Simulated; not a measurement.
# How much light NaF reflects

Villiaumite (NaF), cubic, space group Fm3̄m (No. 225), with a = 4.640 Å. The program computed the response with r²SCAN, from independent transitions between the bands, on a mesh of 10 × 10 × 10 k-points, with Gaussian lines of 0.25 eV full width. The curve follows from the dielectric function.

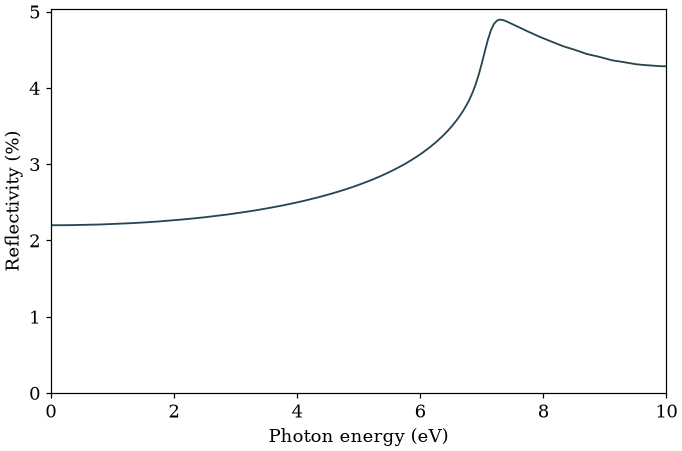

At normal incidence a surface in air reflects 2.3 % of light of 2.0 eV. In the range shown reflectivity peaks at 7.3 eV with 5 %.

Small bumps, above all near the onset, can be left over from the k-mesh. Excitons, which would raise the index near the gap, are left out. Local fields are left out too. Since r²SCAN tends to underestimate gaps, a measured index is probably lower.

The run (SCF and optical response, r2SCAN, NaF, 2 atoms, k-mesh 8×8×8, cutoff 500 eV, dense mesh 10×10×10) took 3.8 s on 4 threads of Arm Neoverse V1, shared host.
